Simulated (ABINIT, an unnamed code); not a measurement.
# A GW run on CaGaSiH (P3m1) in ABINIT, with inputs changed

Aim: change inputs of a GW run on CaGaSiH (P3m1) and see what moves.

Program: ABINIT 10.8.3. Level of theory: LDA and many-body steps on it, plane waves. Results are calculated unless marked as measured.

### 1. The starting structure

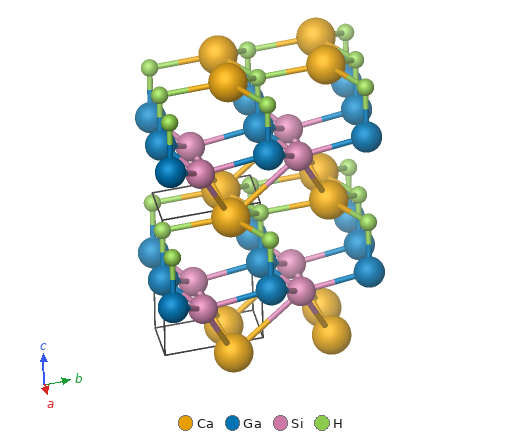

The starting structure, seen slightly off an axis (calcium orange, gallium blue, silicon pink, hydrogen green). 2×2×2 cells are drawn. Some periodic images of atoms are drawn too.

The cell and positions come from the Crystallography Open Database and are kept as given unless a step says otherwise.

### 2. Screening, 3×3×2 mesh, 63 bands, screening to 114.3 eV

This step: ABINIT 10.8.3; RPA screening on LDA, plane waves, norm-conserving pseudopotentials.

The RPA dielectric matrix is built and inverted for each q.

The input, run.abi:

```
acell 3*1.0 Angstrom
rprim 
  4.091099999987 0.000000000003 0.000000000000
  -2.045549999996 3.542996529410 0.000000000000
  0.000000000000 0.000000000000 4.762800000000
ntypat 4
znucl 20 31 14 1
natom 4
typat 1 2 3 4
xred 
  0.333333333333 0.666666666667 0.000000000000
  -0.000000000000 0.000000000000 0.556800000000
  0.666666666667 0.333333333333 0.433700000000
  -0.000000000000 0.000000000000 0.925000000000
pp_dirpath "pseudos"
pseudos "Ca.upf, Ga.upf, Si.upf, H.upf"
ecut 45
ngkpt 3 3 2
nshiftk 1
shiftk 0 0 0
kptopt 1
chksymbreak 0
istwfk *1
occopt 1
irdwfk 1
optdriver 3
nband 63
ecuteps 4.2
inclvkb 2
awtr 1
symchi 1
indata_prefix "in"
outdata_prefix "out"
tmpdata_prefix "tmp"
```

Launch:

```bash
$ OMP_NUM_THREADS=1 mpirun -n 4 abinit run.abi > log
```

The program printed:

```text
.Version 10.8.3 of ABINIT. v10.8.2 released Aug 2026.

 Symmetries : space group P3 m 1 (#156); Bravais hP (primitive hexag.)
[... echo of the input left out ...]
== DATASET  1 ==================================================================
-   mpi_nproc: 4, omp_nthreads: 1 (-1 if OMP is not activated)

--- !DatasetInfo
iteration_state: {dtset: 1, }
dimensions: {natom: 4, nkpt: 6, mband: 63, nsppol: 1, nspinor: 1, nspden: 1, mpw: 6732, }
cutoff_energies: {ecut:  45.0, pawecutdg:  -1.0, }
electrons: {nelect:   3.60000000E+01, charge:   0.00000000E+00, occopt:   1.00000000E+00, tsmear:   1.00000000E-02, }

 SCREENING: Calculation of the susceptibility and dielectric matrices

 Based on a program developped by R.W. Godby, V. Olevano, G. Onida, and L. Reining.
 Incorporated in ABINIT by V. Olevano, G.-M. Rignanese, and M. Torrent.
.Using double precision arithmetic ; gwpc =  8

[... cell and pseudopotentials left out ...]
--------------------------------------------------------------------------------

 ==== K-mesh for the wavefunctions ====
 Number of points in the irreducible wedge :     6
[... list of points left out ...]
 Together with  6 symmetry operations and time-reversal symmetry
 yields    18 points in the full Brillouin Zone.

 ==== Q-mesh for the screening function ====
 Number of points in the irreducible wedge :     6
[... list of points left out ...]
 Together with  6 symmetry operations and time-reversal symmetry
 yields    18 points in the full Brillouin Zone.

 setmesh: FFT mesh size selected  =    27x   27x   36
          total number of points  =        26244

 vcoul_init : cutoff-mode = AUXILIARY_FUNCTION
 q-points for optical limit:   1
     1)      0.000010    0.000020    0.000030

- screening: taking advantage of time-reversal symmetry
- Maximum band index for partially occupied states nbvw = 18
- Remaining bands to be divided among processors   nbcw = 45
- Number of bands treated by each node ~11

 Number of electrons calculated from density =   36.0000; Expected =   36.0000
 average of density, n =  0.077274
 r_s =    1.4564
 omega_plasma =   26.8146 [eV]

 calculating chi0 at frequencies [eV] :
  1    0.000000E+00    0.000000E+00
  2    0.000000E+00    2.681464E+01

--------------------------------------------------------------------------------
  q-point number  1        q = ( 0.000000, 0.000000, 0.000000) [r.l.u.]
--------------------------------------------------------------------------------
[... chi0 elements left out ...]
 For q-point:  0.000010 0.000020 0.000030
  dielectric constant =  35.7124
  dielectric constant without local fields =  39.6962

  Average fulfillment of the sum rule on Im[epsilon] for q-point    1 :     34.71  [%]
[... wings left out ...]
  q-point number  2        q = ( 0.333333, 0.000000, 0.000000) [r.l.u.]
--------------------------------------------------------------------------------
[... chi0 elements left out ...]
  Average fulfillment of the sum rule on Im[epsilon] for q-point    2 :     40.11  [%]

 [... 4 further q-points ...]
```

Run time: 14 s. Hardware: 4 MPI ranks of Arm Neoverse V1, shared host; peak memory 0.76 GiB.

This step gave:

```yaml
eps_infinity_with_local_fields_on_this_mesh_along_the_program_s_q_direction: 35.71
the_same_without_local_fields: 39.70
plasma_frequency: 26.81 eV
plane_waves_in_the_screening_matrix: 201
```

Local fields lower ε∞ by 10 %. On a Γ-centred mesh this coarse the value itself is usually too large, while a short band sum pulls it down.

### 3. Base

The self-energy is evaluated for the states that the input lists, and the levels follow from it, in one-shot runs by the linearised quasiparticle equation.

This step: G0W0 on LDA, plane waves, norm-conserving pseudopotentials.

run.abi, as its differences from that of step 2:

```diff
@@ -25,8 +25,19 @@
 irdwfk 1
-optdriver 3
+optdriver 4
 nband 63
+gwcalctyp 0
+ecutsigx 45
+symsigma 1
+nkptgw 3
+kptgw 
+  0.0000000000 0.0000000000 0.5000000000
+  0.3333333333 0.3333333333 0.0000000000
+  0.0000000000 0.0000000000 0.0000000000
+bdgw 
+  16 21
+  17 20
+  17 21
 ecuteps 4.2
-inclvkb 2
-awtr 1
-symchi 1
+irdscr 1
+ppmodel 1
 indata_prefix "in"
```

The program printed:

```text
.Version 10.8.3 of ABINIT. v10.8.2 released Aug 2026.

 Symmetries : space group P3 m 1 (#156); Bravais hP (primitive hexag.)
[... echo of the input left out ...]
== DATASET  1 ==================================================================
-   mpi_nproc: 4, omp_nthreads: 1 (-1 if OMP is not activated)

--- !DatasetInfo
iteration_state: {dtset: 1, }
dimensions: {natom: 4, nkpt: 6, mband: 63, nsppol: 1, nspinor: 1, nspden: 1, mpw: 6732, }
cutoff_energies: {ecut:  45.0, pawecutdg:  -1.0, }
electrons: {nelect:   3.60000000E+01, charge:   0.00000000E+00, occopt:   1.00000000E+00, tsmear:   1.00000000E-02, }

 SIGMA: Calculation of the GW corrections

 Based on a program developped by R.W. Godby, V. Olevano, G. Onida, and L. Reining.
 Incorporated in ABINIT by V. Olevano, G.-M. Rignanese, and M. Torrent.
.Using double precision arithmetic ; gwpc =  8

[... cell and pseudopotentials left out ...]
--------------------------------------------------------------------------------

 ==== K-mesh for the wavefunctions ====
 Number of points in the irreducible wedge :     6
[... list of points left out ...]
 Together with  6 symmetry operations and time-reversal symmetry
 yields    18 points in the full Brillouin Zone.

 ==== Q-mesh for screening function ====
 Number of points in the irreducible wedge :     6
[... list of points left out ...]
 Together with  6 symmetry operations and time-reversal symmetry
 yields    18 points in the full Brillouin Zone.

 vcoul_init : cutoff-mode = AUXILIARY_FUNCTION
 q-points for optical limit:   1
     1)      0.000010    0.000020    0.000030
 setmesh: FFT mesh size selected  =    45x   45x   60
          total number of points  =       121500

 Number of electrons calculated from density =   36.0000; Expected =   36.0000
 average of density, n =  0.077274
 r_s =    1.4564
 omega_plasma =   26.8146 [eV]

 === KS Band Gaps ===
  >>>> For spin  1
   Minimum direct gap =   1.2101 [eV], located at k-point      :   0.0000  0.0000  0.5000
   Fundamental gap    =   0.3078 [eV], Top of valence bands at :   0.0000  0.0000  0.5000
                                       Bottom of conduction at :   0.3333  0.3333  0.0000
 SIGMA fundamental parameters:
 PLASMON POLE MODEL  1
 number of plane-waves for SigmaX                 6717
 number of plane-waves for SigmaC and W            201
 number of plane-waves for wavefunctions          6717
 number of bands                                    63
 number of independent spin polarizations            1
 number of spinorial components                      1
 number of k-points in IBZ                           6
 number of q-points in IBZ                           6
 number of symmetry operations                       6
 number of k-points in BZ                           18
 number of q-points in BZ                           18
 number of frequencies for dSigma/dE                 9
 frequency step for dSigma/dE [eV]                0.25
 number of omega for Sigma on real axis              0
 max omega for Sigma on real axis  [eV]           0.00
 zcut for avoiding poles [eV]                     0.10

 EPSILON^-1 parameters (SCR file):
 dimension of the eps^-1 matrix on file            201
 dimension of the eps^-1 matrix used               201
 number of plane-waves for wavefunctions          6717
 number of bands                                    63
 number of q-points in IBZ                           6
 number of frequencies                               2
 number of real frequencies                          1
 number of imag frequencies                          1

 matrix elements of self-energy operator (all in [eV])

 Perturbative Calculation

--- !SelfEnergy_ee
iteration_state: {dtset: 1, }
kpoint     : [   0.000,    0.000,    0.500, ]
spin       : 1
KS_gap     :    1.210
QP_gap     :    2.057
Delta_QP_KS:    0.847
data: !SigmaeeData |
     Band     E0 <VxcDFT>   SigX SigC(E0)      Z dSigC/dE  Sig(E)    E-E0       E
       16   5.770 -11.950 -13.342   1.458   0.777  -0.287 -11.899   0.051   5.822
       17   5.770 -11.950 -13.342   1.458   0.777  -0.287 -11.899   0.051   5.822
       18   6.122 -11.190 -12.229   1.029   0.775  -0.290 -11.197  -0.008   6.114
       19   7.332 -12.465  -7.466  -3.919   0.777  -0.286 -11.625   0.839   8.171
       20   7.379 -12.147  -6.988  -3.805   0.784  -0.276 -11.085   1.062   8.441
       21   7.379 -12.147  -6.988  -3.805   0.784  -0.276 -11.085   1.062   8.441

--- !SelfEnergy_ee
iteration_state: {dtset: 1, }
kpoint     : [   0.333,    0.333,    0.000, ]
spin       : 1
KS_gap     :    1.331
QP_gap     :    2.029
Delta_QP_KS:    0.698
data: !SigmaeeData |
     Band     E0 <VxcDFT>   SigX SigC(E0)      Z dSigC/dE  Sig(E)    E-E0       E
[...]
--- !SelfEnergy_ee
iteration_state: {dtset: 1, }
kpoint     : [   0.000,    0.000,    0.000, ]
spin       : 1
KS_gap     :    1.808
QP_gap     :    2.318
Delta_QP_KS:    0.510
data: !SigmaeeData |
     Band     E0 <VxcDFT>   SigX SigC(E0)      Z dSigC/dE  Sig(E)    E-E0       E
[...]
19   7.015 -11.327  -6.741  -3.724   0.781  -0.281 -10.654   0.673   7.689
       20   8.904 -11.262  -6.289  -4.067   0.779  -0.283 -10.556   0.706   9.610
       21   8.904 -11.262  -6.289  -4.067   0.779  -0.283 -10.556   0.706   9.610

== END DATASET(S) ==============================================================
================================================================================

 -outvars: echo values of variables after computation  --------
           etotal      0.0000000000E+00
            nband          63
             nkpt           6
          spgroup         156
 [... the other variables as echoed above ...]

 Calculation completed.
```

Run time: 8.3 s. Hardware: 4 MPI ranks; peak memory 0.63 GiB.

This step gave:

```yaml
g0w0_gap_on_the_points_computed: 1.100 eV
starting_gap_on_the_mesh: 0.3078 eV
k_of_the_valence_top: 0, 0, 0.5
k_of_the_conduction_bottom: 0.3333, 0.3333, 0
z_at_the_valence_top: 0.775
z_at_the_conduction_bottom: 0.787
least_direct_g0w0_gap_on_the_computed_points: 2.029 eV
```

The gap on the mesh goes from 0.31 eV to 1.10 eV, a correction of +0.79 eV.

[end of part 1 of 2]

[Paths, hosts, dates, memory and timing lines, banners, echoed tables and standing remarks are left out of the program output.]

[Logs are printed without paths, hosts, clocks, repeated set-up lines and the standing remarks that a program may print on its own settings, such as how far it seeks lower states.]

[Runs of the session that timed out or met a known fault of the program may be left out.]

[Hosts, paths, dates, database ids (printed as entryN), source tags and the programs' standing remarks are cut or masked in the printed files.]

[G0W0 gaps are taken among the corrected bands and points alone; a level outside them can change the order at an edge.]

[Where the unnamed code stands beside ABINIT at settings called matched, ABINIT's density can come from a denser mesh and the files from another edition; pairs whose starting gaps differed by over 0.03 eV were left out, so agreement reads better than it is.]
